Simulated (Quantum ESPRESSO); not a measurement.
**MgO (Periclase): phonons under pressure, with a fit**

Aim: pressure coefficients and Grüneisen parameters of the optical modes of MgO (Periclase).

Main program and level: Quantum ESPRESSO 7.5; DFT PBEsol, scalar-relativistic, plane waves, PseudoDojo norm-conserving pseudopotentials.

The database entry behind the starting cell differs from later determinations by our own check (about 0.1 % long), so it need not match the best structure at ambient conditions.

## Step 1: The relaxed structure

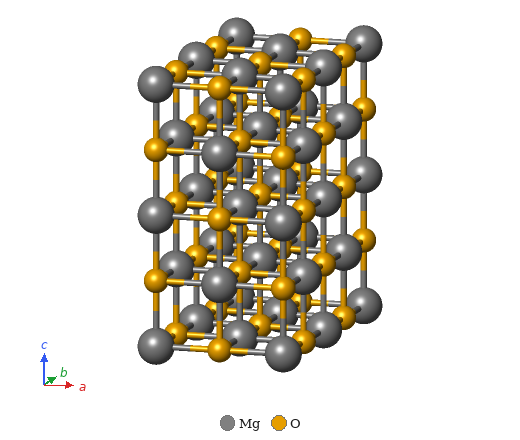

The cell as given, slightly off an axis (magnesium grey, oxygen orange). 1×2×2 cells are drawn. This picture shows the conventional cell, with its axes. Some periodic images of atoms are drawn too.

This is the cell after its relaxation at this level of theory, not the database cell from which that began.

## Step 2: Runs at several pressures

At each target pressure cell and atoms are relaxed, then the response at Γ is solved (no LO-TO term, no sum rule). Modes are followed by their symmetry labels, the optical ones numbered from below. Cutoff 92 Ry, k mesh 8×8×8. The relaxations use a cutoff a fifth higher.

From the response at 20 GPa:

What it wrote:

```text
[banners, grids, parts of the stress and lines that vanish by symmetry left out]
Program PHONON v.7.5
     Reading xml data from directory:

[...]
Exchange-correlation= PBESOL
                           (   1   4  10   8   0   0   0)
[...]
kinetic-energy cut-off    =      92.0000  Ry
     charge density cut-off    =     368.0000  Ry
     convergence threshold     =      1.0E-18
[...]
Exchange-correlation= PBESOL
                           (   1   4  10   8   0   0   0)
[...]
q = (   0.0000000   0.0000000   0.0000000 )
     49 Sym.Ops. (with q -> -q+G )
     G cutoff =  275.9700  (  13539 G-vectors)     FFT grid: ( 36, 36, 36)
     number of k points=    29
[...]
Mode symmetry, O_h (m-3m)  point group:
[...]
Dielectric constant
[...]
End of electric fields calculation
          Dielectric constant in cartesian axis
          (       3.125707739       0.000000000       0.000000000 )
          (       0.000000000       3.125707739       0.000000000 )
          (      -0.000000000       0.000000000       3.125707739 )
          Effective charges (d Force / dE) in cartesian axis without acoustic sum rule applied (asr)
           atom    1  Mg    Mean Z*:        1.94413
      Ex  (        1.94413       -0.00000        0.00000 )
      Ey  (       -0.00000        1.94413       -0.00000 )
      Ez  (        0.00000       -0.00000        1.94413 )
           atom    2  O     Mean Z*:       -1.94366
      Ex  (       -1.94366        0.00000        0.00000 )
      Ey  (        0.00000       -1.94366        0.00000 )
      Ez  (        0.00000       -0.00000       -1.94366 )
          Effective charges Sum: Mean:        0.00047
[...]
Effective charges (d Force / dE) in cartesian axis with asr applied:
           atom    1  Mg    Mean Z*:        1.94390
[...]
atom    2  O     Mean Z*:       -1.94390
[...]
Representation #   1 modes #   1   2   3
[...]
End of self-consistent calculation
     Convergence has been achieved
     Representation #   2 modes #   4   5   6
[...]
End of self-consistent calculation
     Convergence has been achieved
[...]
Dielectric constant in cartesian axis
          (       3.125707739       0.000000000       0.000000000 )
          (       0.000000000       3.125707739       0.000000000 )
          (      -0.000000000       0.000000000       3.125707739 )
          Effective charges (d Force / dE) in cartesian axis without acoustic sum rule applied (asr)
           atom    1  Mg    Mean Z*:        1.94413
      Ex  (        1.94413       -0.00000        0.00000 )
      Ey  (       -0.00000        1.94413       -0.00000 )
      Ez  (        0.00000       -0.00000        1.94413 )
           atom    2  O     Mean Z*:       -1.94366
      Ex  (       -1.94366        0.00000        0.00000 )
      Ey  (        0.00000       -1.94366        0.00000 )
      Ez  (        0.00000       -0.00000       -1.94366 )
          Effective charges Sum: Mean:        0.00047
[...]
Effective charges (d Force / dE) in cartesian axis with asr applied:
           atom    1  Mg    Mean Z*:        1.94390
[...]
atom    2  O     Mean Z*:       -1.94390
[...]
q = (    0.000000000   0.000000000   0.000000000 )
[...]
freq (    1) =      -0.763610 [THz] =     -25.471288 [cm-1]
     freq (    2) =      -0.763610 [THz] =     -25.471288 [cm-1]
     freq (    3) =      -0.763610 [THz] =     -25.471288 [cm-1]
     freq (    4) =      14.478451 [THz] =     482.949154 [cm-1]
     freq (    5) =      14.478451 [THz] =     482.949154 [cm-1]
     freq (    6) =      14.478451 [THz] =     482.949154 [cm-1]
[...]
Mode symmetry, O_h (m-3m)  point group:
     freq (   1-   3) =        -25.5  [cm-1]   --> T_1u G_15  G_4- I
     freq (   4-   6) =        482.9  [cm-1]   --> T_1u G_15  G_4- I

   JOB DONE.
```

The run near 8.0 GPa is held back.

| pressure (GPa) | volume (Å³/atom) | T1u (cm⁻¹) |
| --- | --- | --- |
| -4.01 | 9.609 | 360.30 |
| -0.01 | 9.354 | 385.21 |
| 3.99 | 9.131 | 407.82 |
| 7.99 | 8.932 | ? |
| 11.98 | 8.752 | 447.87 |
| 15.99 | 8.589 | 465.93 |
| 19.99 | 8.440 | 482.95 |

## Step 3: The fit

With u = ln(V/V₀), counted from the first relaxed cell, a cubic through P(u) has the slope −B at u = 0, which gives B = 157 GPa. Polynomials ln ω = ln ω₀ − γ u + c u² + d u³ through the other rows give γ, and the pressure coefficient is dω/dP = γ ω₀ / B. The held-back run has u = -0.0462.

| mode | ω₀ (cm⁻¹) | γ | c | d | dω/dP (cm⁻¹/GPa) | secant from -4 to 4 GPa | predicted at 8.0 GPa |
| --- | --- | --- | --- | --- | --- | --- | --- |
| T1u | 385.2 | 2.418 | -2.54 | -3.9 | 5.92 | 5.94 | 428.6 |

## Step 4: The run that was held back

What it wrote:

```text
[banners, grids, parts of the stress and lines that vanish by symmetry left out]
[banner, memory and clock lines left out]
Program PHONON v.7.5

[...]
Exchange-correlation= PBESOL
                           (   1   4  10   8   0   0   0)
[...]
kinetic-energy cut-off    =      92.0000  Ry
     charge density cut-off    =     368.0000  Ry
     convergence threshold     =      1.0E-18
[...]
Exchange-correlation= PBESOL
                           (   1   4  10   8   0   0   0)
[...]
q = (   0.0000000   0.0000000   0.0000000 )
     49 Sym.Ops. (with q -> -q+G )
     G cutoff =  286.5956  (  14331 G-vectors)     FFT grid: ( 36, 36, 36)
     number of k points=    29
[...]
Mode symmetry, O_h (m-3m)  point group:
[...]
Dielectric constant
[...]
End of electric fields calculation
          Dielectric constant in cartesian axis
          (       3.180988806      -0.000000000      -0.000000000 )
          (      -0.000000000       3.180988806       0.000000000 )
          (      -0.000000000       0.000000000       3.180988806 )
          Effective charges (d Force / dE) in cartesian axis without acoustic sum rule applied (asr)
           atom    1  Mg    Mean Z*:        1.96693
      Ex  (        1.96693        0.00000       -0.00000 )
      Ey  (        0.00000        1.96693       -0.00000 )
      Ez  (       -0.00000       -0.00000        1.96693 )
           atom    2  O     Mean Z*:       -1.96648
      Ex  (       -1.96648        0.00000        0.00000 )
      Ey  (        0.00000       -1.96648       -0.00000 )
      Ez  (        0.00000       -0.00000       -1.96648 )
[...]
Representation #   1 modes #   1   2   3
[...]
End of self-consistent calculation
     Convergence has been achieved
     Representation #   2 modes #   4   5   6
[...]
End of self-consistent calculation
     Convergence has been achieved
[...]
Dielectric constant in cartesian axis
          (       3.180988806      -0.000000000      -0.000000000 )
          (      -0.000000000       3.180988806       0.000000000 )
          (      -0.000000000       0.000000000       3.180988806 )
          Effective charges (d Force / dE) in cartesian axis without acoustic sum rule applied (asr)
           atom    1  Mg    Mean Z*:        1.96693
      Ex  (        1.96693        0.00000       -0.00000 )
      Ey  (        0.00000        1.96693       -0.00000 )
      Ez  (       -0.00000       -0.00000        1.96693 )
           atom    2  O     Mean Z*:       -1.96648
      Ex  (       -1.96648        0.00000        0.00000 )
      Ey  (        0.00000       -1.96648       -0.00000 )
      Ez  (        0.00000       -0.00000       -1.96648 )
          Effective charges Sum: Mean:        0.00045
[...]
Effective charges (d Force / dE) in cartesian axis with asr applied:
           atom    1  Mg    Mean Z*:        1.96671
[...]
atom    2  O     Mean Z*:       -1.96671
[...]
q = (    0.000000000   0.000000000   0.000000000 )
[...]
freq (    1) =      -0.747610 [THz] =     -24.937598 [cm-1]
     freq (    2) =      -0.747610 [THz] =     -24.937598 [cm-1]
     freq (    3) =      -0.747610 [THz] =     -24.937598 [cm-1]
     freq (    4) =      12.848694 [THz] =     428.586290 [cm-1]
     freq (    5) =      12.848694 [THz] =     428.586290 [cm-1]
     freq (    6) =      12.848694 [THz] =     428.586290 [cm-1]
[...]
Mode symmetry, O_h (m-3m)  point group:
     freq (   1-   3) =        -24.9  [cm-1]   --> T_1u G_15  G_4- I
     freq (   4-   6) =        428.6  [cm-1]   --> T_1u G_15  G_4- I
```

It gives 428.59 (T1u) cm⁻¹; the miss is 0.01 cm⁻¹.

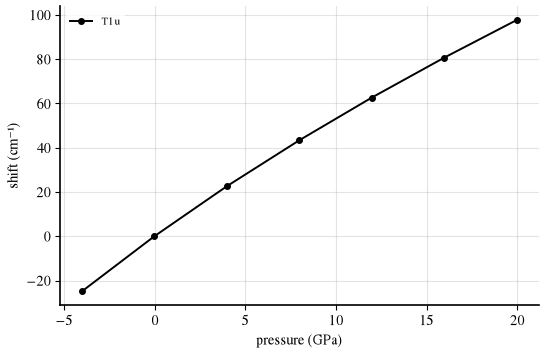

Shifts of the modes against pressure.

## Step 5: Results

| Quantity | Value |
| --- | --- |
| pressure coefficient of T1u | 5.92 cm⁻¹/GPa |
| bulk modulus | 157 GPa |

**Reading.** The T1u mode of MgO (Periclase) shifts by 5.9 cm⁻¹ a GPa at zero pressure. The acoustic modes of the response miss zero by 24 cm⁻¹, a numerical error that can touch the optical modes as well. These are harmonic values at zero temperature for the structure held in this symmetry; a run at Γ can't show instabilities elsewhere in the zone, and a change of phase was not looked for.

Measured cost of this study's runs, whether or not they are used above (PBEsol, MgO, 2 atoms, k-mesh 8×8×8, cutoff 92 Ry), all on 4 MPI ranks of Arm Neoverse V2, shared host:

| program | run | runs | wall time |
| --- | --- | --- | --- |
| Quantum ESPRESSO's pw.x | SCF | 7 | 3.3 to 3.6 s each |
| Quantum ESPRESSO's ph.x | phonons by linear response | 7 | 50 to 52 s each |

Each time is that of one step. Some steps read the files of earlier runs, which need not all be listed here.

[Host names and launcher messages were left out of these logs when they were recorded.]

[Logs are printed without paths, hosts, clocks, repeated set-up lines and the standing remarks that a program may print on its own settings, such as how far it seeks lower states.]

[Hosts, paths, dates, database ids (printed as entryN), source tags and the programs' standing remarks are cut or masked in the printed files.]
